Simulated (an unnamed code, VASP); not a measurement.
# VN: VASP beside the unnamed code

Aim: how closely do two programs agree when they are given the same cell, functional and k mesh? The cell comes out of the VASP series on this material, whose earlier steps may have relaxed, scaled or displaced it; both programs get it as it stands.

Method: plane waves, with VASP 6.6.1 beside it; relaxation of cell and atoms at LDA, DFT+U, in the unnamed code.

### Step 1. Set-up

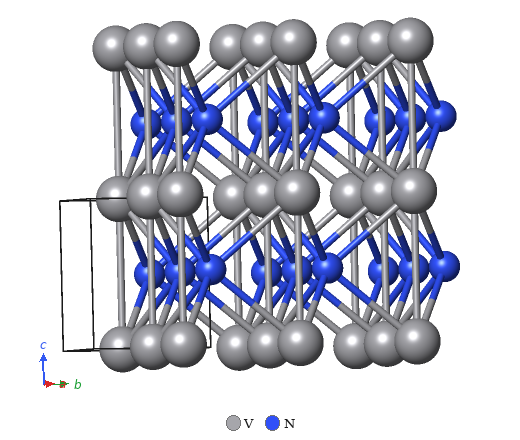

The starting structure, seen slightly off an axis (vanadium grey, nitrogen blue). 3×3×2 cells are drawn. Some periodic images of atoms are drawn too.

As a file:

```
V N
1.0
     2.71755    0.00000    0.00000
    -1.35877    2.35346    0.00000
     0.00000    0.00000    2.62416
V N
1 1
Direct
  0.66667 0.33333 0.00000
  0.33333 0.66667 0.50000
```

### Step 2. The unnamed code: relaxation of cell and atoms, LDA, DFT+U

The unnamed code runs on its default PAW (the set named soft_2) files.

The relaxed volume is the usual yardstick between codes: its relative difference is about their pressure difference at one cell divided by the bulk modulus.

Input file input.yaml:

```yaml
crystal:
  lattice:
    - [2.7175463694, 0.0, 0.0]
    - [-1.3587731848, 2.3534641919, 0.0]
    - [0.0, 0.0, 2.6241620836]
  atoms:
    - { symbol: V, position: [0.66666667, 0.33333333, 0.0] }
    - { symbol: "N", position: [0.33333333, 0.66666667, 0.5] }
hamiltonian:
  xc: lda
  pseudopotentials: { kind: paw }
  hubbard: { sites: [{ species: V, l: d, u_eff: 3.0 }] }
magnetization:
  spin_polarized: true
kpoints:
  mp_grid: { grid: [9, 9, 8] }
scf:
  occupations: { method: gaussian, width: 0.05 }
relax:
  f_tol: 0.01
  max_steps: 60
  cell: { stress_tol: 0.05 }
output:
  forces: true
  stress: true
```

On the command line:

```console
$ dft run input.yaml --threads 4 --pin off --max-ram 9216MiB --backend cpu --events-out ev --progress --plain --runs-dir out
```

Numbers of over 12 decimals in the logs are rounded to 6 here.

The log of the run:

```text
V: projections on atomic orbitals take those of the free atom [Ne] 3s2 3p6 3d3 4s2, of charge +0.00 (hamiltonian.pseudopotentials.projection_atoms); the dataset's partial waves leave at most 5.8e-7 of an orbital's norm unspanned inside its sphere
N: projections on atomic orbitals take those of the free atom [He] 2s2 2p3, of charge +0.00 (hamiltonian.pseudopotentials.projection_atoms); the dataset's partial waves leave at most 9.3e-9 of an orbital's norm unspanned inside its sphere
band count auto-derived: 15 (N_el = 18.0; filled up to band 9; 13 by the electrons, moments and atoms)
Engine: dft, aarch64-unknown-linux-gnu
Pseudopotentials: kind: paw
Pseudopotential: V, paw, valence charge 13, recommended cutoff 420 eV (normal), V.paw
Pseudopotential: N, paw, valence charge 5, recommended cutoff 420 eV (normal), N.paw
Functional definition: SPW92
  exchange = slater_x
  correlation = pw_c
Crystal: 2 atoms, lattice volume = 16.783 Å³
Basis set: ecut = 420 eV, 327 PW (Γ)
Bands: 15, of which v1, the nominal top of the filled ones, is band 9 counted from 1 (8 counted from 0)
Symmetry: 12 space group operations
Space group: P-6m2 (ITA 187), of the structure as read, at distance tolerance 2.6e-5 Å
k-points: 60 of 648 (time reversal used)
Non-local potential: V, projectors of the file, l = 0: 3, l = 1: 2, l = 2: 3, l = 3: 1
Non-local potential: N, projectors of the file, l = 0: 2, l = 1: 2, l = 2: 1
PAW form: soft (Blöchl's): semilocal exchange-correlation on the pseudo side does not see the compensation charge
PAW frozen core: V, regenerated for the run's functional, and the local potential with it (the file was generated under x = pbe(κ = 0.804, μ = 0.219515), c = pbe(β = 0.066725))
PAW frozen core: N, regenerated for the run's functional, and the local potential with it (the file was generated under x = pbe(κ = 0.804, μ = 0.219515), c = pbe(β = 0.066725))
PAW one-centre angular grid: V, 590 points (default); XC on 64 Gauss nodes
PAW one-centre angular grid: N, 110 points (default); XC on 64 Gauss nodes
Initial density: superposition of atomic densities (chi_scale 0.1, normalization cell, long waves kept (reshape's long-wave potential 0.00 eV rms))
Initial wavefunctions: pseudopotential atomic-orbital guess
Functional: x = slater, c = lda
SCF iter   1: F=—  HF=-3233.832833 eV  |F-HF|=—  |Δ(HF+E_count)|=         —  Δρ=4.50e-2 (↑4.50e-2 ↓4.50e-2)  dr2=1.29e0  dr2_m=0.00e0  M=0.000 μB ∫|m|=0.000 μB  β_m=0.30  ethr=3.10e-3  ⟨swp⟩=4.5  Hψ=4045  notcnv=0
preconditioner: auto → none  [insulator: Δε(μ)=0.177 eV  Ē_g=12.703 eV  σ=0.050 eV  W_gap=0.88  n_scr=8 (ndim 8)  ℏωp=28.7 eV  f_vac=0.000  D(μ)=0.16/eV (n_scr^D=0)  ε∞_Penn≈6.1]
SCF iter   2: F=—  HF=-3232.244883 eV  |F-HF|=—  |Δ(HF+E_count)|=    1.59e0  Δρ=1.21e-1 (↑1.21e-1 ↓7.67e-2)  dr2=7.18e-1  dr2_m=1.39e0  M=1.504 μB ∫|m|=1.504 μB  ethr=3.10e-3  ⟨swp⟩=3.0  Hψ=2059  notcnv=0  defer=101
Mixer restart at iter 2: flushing history
SCF iter   3: F=—  HF=-3233.316578 eV  |F-HF|=—  |Δ(HF+E_count)|=         —  Δρ=8.46e-2 (↑6.16e-2 ↓8.46e-2)  dr2=4.14e-1  dr2_m=7.23e-1  M=0.292 μB ∫|m|=0.465 μB  β_m=0.30  ethr=3.10e-3  ⟨swp⟩=3.0  Hψ=4158  notcnv=0  defer=69
SCF iter   4: F=—  HF=-3233.483654 eV  |F-HF|=—  |Δ(HF+E_count)|=   1.67e-1  Δρ=6.54e-2 (↑6.54e-2 ↓5.20e-2)  dr2=1.12e-1  dr2_m=5.05e-1  M=0.171 μB ∫|m|=0.327 μB  β_m=0.47  ethr=2.30e-3  ⟨swp⟩=2.3  Hψ=3108  notcnv=0  defer=166
SCF iter   5: F=—  HF=-3233.664070 eV  |F-HF|=—  |Δ(HF+E_count)|=   1.80e-1  Δρ=4.87e-2 (↑3.11e-2 ↓4.87e-2)  dr2=1.89e-1  dr2_m=2.10e-1  M=0.081 μB ∫|m|=0.232 μB  β_m=0.64  ethr=6.21e-4  ⟨swp⟩=3.1  Hψ=3401  notcnv=0  defer=196
SCF iter   6: F=—  HF=-3233.739874 eV  |F-HF|=—  |Δ(HF+E_count)|=   7.58e-2  Δρ=8.32e-3 (↑8.32e-3 ↓4.85e-3)  dr2=7.48e-3  dr2_m=5.14e-3  M=0.008 μB ∫|m|=0.058 μB  β_m=0.66  ethr=6.21e-4  ⟨swp⟩=2.3  Hψ=2987  notcnv=0  defer=197
SCF iter   7: F=—  HF=-3233.741852 eV  |F-HF|=—  |Δ(HF+E_count)|=   1.98e-3  Δρ=2.98e-3 (↑2.98e-3 ↓2.45e-3)  dr2=4.50e-4  dr2_m=1.00e-3  M=0.011 μB ∫|m|=0.051 μB  β_m=0.72  ethr=4.16e-5  ⟨swp⟩=2.1  Hψ=2969  notcnv=0  defer=202
SCF iter   8: F=—  HF=-3233.742561 eV  |F-HF|=—  |Δ(HF+E_count)|=   7.09e-4  Δρ=1.80e-3 (↑1.80e-3 ↓1.75e-3)  dr2=1.15e-5  dr2_m=4.80e-4  M=0.007 μB ∫|m|=0.032 μB  β_m=0.84  ethr=2.50e-6  ⟨swp⟩=2.0  Hψ=2804  notcnv=0  defer=202
Mixer restart at iter 8: flushing history
SCF iter   9: F=—  HF=-3233.743139 eV  |F-HF|=—  |Δ(HF+E_count)|=         —  Δρ=7.26e-5 (↑7.26e-5 ↓7.26e-5)  dr2=2.54e-6  dr2_m=0.00e0  M=0.000 μB ∫|m|=0.000 μB  β_m=0.84  ethr=6.39e-8  ⟨swp⟩=4.9  Hψ=3304  notcnv=0  defer=32
SCF iter  10: F=—  HF=-3233.743141 eV  |F-HF|=—  |Δ(HF+E_count)|=   2.05e-6  Δρ=1.30e-4 (↑1.30e-4 ↓1.30e-4)  dr2=1.17e-5  dr2_m=0.00e0  M=0.000 μB ∫|m|=0.000 μB  β_m=0.60  ethr=1.41e-8  ⟨swp⟩=2.0  Hψ=1625  notcnv=0  defer=32  recentre
SCF iter  11: F=—  HF=-3233.743139 eV  |F-HF|=—  |Δ(HF+E_count)|=   1.90e-6  Δρ=5.20e-5 (↑5.20e-5 ↓5.20e-5)  dr2=1.81e-6  dr2_m=0.00e0  M=0.000 μB ∫|m|=0.000 μB  β_m=0.49  ethr=1.41e-8  ⟨swp⟩=2.0  Hψ=1100  notcnv=0  defer=32
iter 12 did not close the SCF: its close was put off for the readings that it lacked (scf_convergence_deferred on its scf_iter line)
[...]
Initial density: read from a saved state, or passed on in memory by an earlier SCF of this step, an earlier step, the calling program or the single point that the run made first
Stability of the state it starts from, as read at its close in the collinear treatment: not read negative (Ritz values of 1 − χ₀K, real part plus size of imaginary part, from 0.79 to 2.7, by its mixing steps under the symmetry group of the SCF that read it); nothing settles its magnetic order
iter 1 solved again at ethr=8.40e-10 eV; its pass at ethr=3.10e-3 eV (dr2=1.51e-7 eV) is discarded
SCF iter   1: F=—  HF=-3233.743139 eV  |F-HF|=—  |Δ(HF+E_count)|=         —  Δρ=1.40e-7 (↑1.40e-7 ↓1.40e-7)  dr2=6.91e-12  dr2_m=0.00e0  M=0.000 μB ∫|m|=0.000 μB  β_m=0.30  ethr=8.40e-10  ⟨swp⟩=3.5  Hψ=6676  notcnv=0
preconditioner: auto → none  [insulator: Δε(μ)=0.100 eV  Ē_g=12.280 eV  σ=0.050 eV  W_gap=0.79  n_scr=8 (ndim 8)  ℏωp=28.7 eV  f_vac=0.000  D(μ)=0.16/eV (n_scr^D=0)  ε∞_Penn≈6.4]
SCF iter   2: F=-3233.743139 eV  HF=-3233.743139 eV  |F-HF|=1.82e-12  |Δ(HF+E_count)|=  1.53e-10  Δρ=9.96e-8 (↑9.96e-8 ↓9.96e-8)  dr2=2.48e-12  dr2_m=0.00e0  M=0.000 μB ∫|m|=0.000 μB  ethr=1.00e-12  ⟨swp⟩=2.3  Hψ=1701  notcnv=0
SCF 2 converged in 2 iterations: F = -3233.743139 eV  dr2 = 2.48e-12
relax step   1: F+E_penalty+E_count = -3233.74313926 eV  Δ(F+E_penalty+E_count) = +0.000e0 eV  max|allowed force component| = 8.327e-17 eV/Å  Δτ_max = 0.0000 Å  P = -7.644 GPa  Ω = 16.783 Å³  (2 SCF iters, dr2 threshold 1.00e-7 eV, accepted)
[...]
relax step   2: F+E_penalty+E_count = -3233.75174959 eV  Δ(F+E_penalty+E_count) = -8.610e-3 eV  max|allowed force component| = 6.708e-17 eV/Å  Δτ_max = 0.0000 Å  P = -2.615 GPa  Ω = 16.554 Å³  energy of the carried Pulay correction = +1.153e-3 eV  (5 SCF iters, dr2 threshold 2.00e-7 eV, accepted)
[...]
relax step   3: F+E_penalty+E_count = -3233.75328136 eV  Δ(F+E_penalty+E_count) = -1.532e-3 eV  max|allowed force component| = 1.411e-16 eV/Å  Δτ_max = 0.0000 Å  P = +0.083 GPa  Ω = 16.439 Å³  energy of the carried Pulay correction = +1.743e-3 eV  (5 SCF iters, dr2 threshold 2.00e-7 eV, accepted)
[...]
relax step   4: F+E_penalty+E_count = -3233.75326628 eV  Δ(F+E_penalty+E_count) = +1.508e-5 eV  max|allowed force component| = 1.295e-16 eV/Å  Δτ_max = 0.0000 Å  P = +0.001 GPa  Ω = 16.442 Å³  energy of the carried Pulay correction = +1.727e-3 eV  (3 SCF iters, dr2 threshold 5.68e-8 eV, accepted)
[...]
relax step   5: F+E_penalty+E_count = -3233.75181609 eV  Δ(F+E_penalty+E_count) = +1.450e-3 eV  max|allowed force component| = 1.388e-16 eV/Å  Δτ_max = 0.0000 Å  P = -0.140 GPa  Ω = 16.442 Å³  stress off target by 1.64e-1 GPa  SCF on the basis re-selected at this cell (its energy is not comparable with the rows above)  (6 SCF iters)
[...]
relax step   6: F+E_penalty+E_count = -3233.75184909 eV  Δ(F+E_penalty+E_count) = -3.300e-5 eV  max|allowed force component| = 4.626e-17 eV/Å  Δτ_max = 0.0000 Å  P = -0.002 GPa  Ω = 16.436 Å³  energy of the carried Pulay correction = +3.036e-5 eV  (3 SCF iters, dr2 threshold 6.75e-8 eV, accepted)
[...]
relax step   7: F+E_penalty+E_count = -3233.75183851 eV  Δ(F+E_penalty+E_count) = +1.058e-5 eV  max|allowed force component| = 6.708e-17 eV/Å  Δτ_max = 0.0000 Å  P = -0.003 GPa  Ω = 16.436 Å³  stress off target by 3.12e-3 GPa  SCF on the basis re-selected at this cell (its energy is not comparable with the rows above)  (5 SCF iters)
basis re-selected at this cell: Δ(F+E_penalty+E_count) = +1.058e-5 eV, ΔP = -0.001 GPa vs the last step (what re-selecting the basis moved, of the pressure what is left beyond the Pulay correction that the steps carried, after the strain that the cell walked since its last selection, with what the two solves' SCF thresholds leave and, on support functions, any second-order correction that the steps lacked; it is no m [...]
SCF converged after 5 iterations
Magnetization: 0.0000 μB (9.0000 up, 9.0000 down)
Absolute magnetization: 0.0000 μB (∫|ρ↑−ρ↓|)
Spin contamination: 0.0000 ħ² per cell (⟨S²⟩ above its minimum at these occupations)
Per-site moments (μB) at R_I (Å): [(0.0, 0.837745), (0.0, 0.837745)]
Free energy (F): -3233.751839 eV
Harris-Foulkes:  -3233.751839 eV  (|F-HF|=9.09e-12)
Internal energy: -3233.751646 eV  (E = F + TS)
E sigma→0 (E₀):  -3233.751742 eV
Entropy (-TS):   -0.000193 eV (-0.096 meV/atom)
Fermi energy:    18.508192 eV
--- Per-component energies (eV) ---
  E_band       = -87.688210
  E_kinetic    = 472.080227
  E_local      = -919.811079  (includes V_loc(G=0)·N_el)
  E_nonlocal   = 2.888628
  E_hartree    = 408.480153
  E_xc         = -191.416605
  E_vxc        = -244.317786  (∫ρ·V_xc dr)
  E_hubbard    = 3.435964  (on-site DFT+U / exact-exchange correction)
  E_vhub       = 1.210539  (the Hubbard potential's part of the band-sum identity)
  E_paw        = -1178.456822  (= ΣΔE_a)
  E_vpaw       = -216.699420  (= ΣTr[D̂ρ^β])
  E_aug_tail   = 0.000344  (compensation charges beyond the density's cutoff)
  E_ewald      = -1831.378649
  E_core_change = 0.426194  (= ΣΔE_core)
  E_smearing   = -0.000193  (= −TS)
  E_closure    = 0.000000  (closes the sum)
  Σ components = -3233.751839   (vs F -3233.751839, Δ=0.00e0)
--- Forces (eV/Å), atoms counted from 1 ---
  atom   1  V      0.00000000     0.00000000     0.00000000
  atom   2  N      0.00000000     0.00000000     0.00000000
  max |Σ_I F_I| component: 1.85e-16 eV/Å
--- Stress (GPa, compression-positive) ---
       -0.003119      -0.000000      -0.000000
       -0.000000      -0.003119       0.000000
       -0.000000       0.000000      -0.002067
  P = ⅓ Tr σ = -0.0028 GPa (-0.028 kbar)
Occupation matrices written to <dir>
--- Relaxed structure (5 steps of the walk, 5 accepted, 2 SCFs on fresh bases) ---
  F+E_penalty+E_count = -3233.75183851 eV   max|allowed force component| = 6.708e-17 eV/Å   (the final SCF, on the basis selected at the relaxed cell)
  cell:  # Å, volume = 16.4359 Å³
    - [2.699764, 5.735723395443479e-11, 0.0]
    - [-1.349882, 2.338064, 0.0]
    - [0.0, 0.0, 2.603815]
  atoms:
    - { symbol: V, position: [0.666667, 0.333333, 0.0] }
    - { symbol: N, position: [0.333333, 0.666667, 0.5] }
```

The job ended after 5.2 s (4 threads of Arm Neoverse V1, shared host; peak memory 0.32 GiB).

(Continued in part 2 of 2.)

[Lines on the potential files, build, host, timing and source positions are cut from VASP's logs without a mark.]

[Logs are printed without paths, hosts, clocks, repeated set-up lines and the standing remarks that a program may print on its own settings, such as how far it seeks lower states.]

[Hosts, paths, dates, database ids (printed as entryN), source tags and the programs' standing remarks are cut or masked in the printed files.]
